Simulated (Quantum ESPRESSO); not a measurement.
# The Cl K edge of LiCl: what the core hole does

LiCl, cubic, space group Fm3̄m (No. 225), with a = 5.130 Å. Nearest to the absorbing atom are six Li at 2.56 Å. The Cl K edge was computed with PBE in Quantum ESPRESSO's XSpectra, from dipole transitions into the empty bands. The lines are broadened by a Lorentzian of 0.4 eV half width that widens to 1.75 eV at 25 eV.

Both curves are for the same site and scaled to the same mean over the first 20 eV, so a change of the whole doesn't show. Each counts energy from its own lowest empty level, which the hole pulls down as well. On this axis features above it can thus move up, and out of the first few eV.

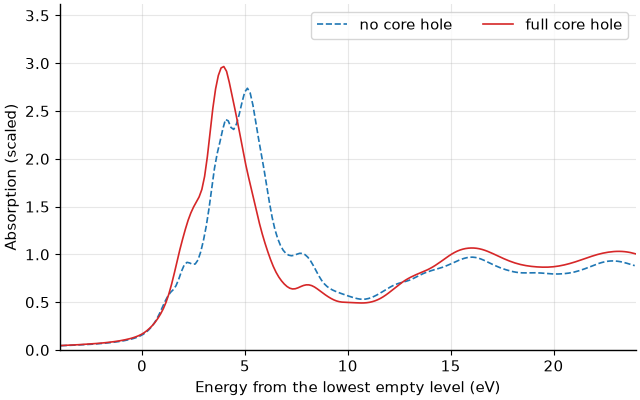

Point by point the curves differ by up to 32 % of the greatest height. Only 6.3 Å part a hole from its images, so a larger cell could change the shape somewhat.

Run times and hardware (PBE, LiCl, cutoff 51 Ry), all on 4 MPI ranks of Intel Xeon 6975P-C (Granite Rapids), shared host:

| program | run | atoms | k-mesh | core hole | wall time |
| --- | --- | --- | --- | --- | --- |
| Quantum ESPRESSO's pw.x | SCF | 2 | 9×9×9 | – | 2.4 s |
| Quantum ESPRESSO's xspectra.x | absorption spectrum | 2 | 8×8×8 | – | 10 s |
| Quantum ESPRESSO's pw.x | SCF | 12 | 3×4×4 | FCH | 21 s |
| Quantum ESPRESSO's xspectra.x | absorption spectrum | 12 | 4×5×5 | FCH | 99 s |

Each time is that of one step. Some steps read the files of earlier runs, which need not all be listed here.

[This study's Quantum ESPRESSO runs used version 7.5.]
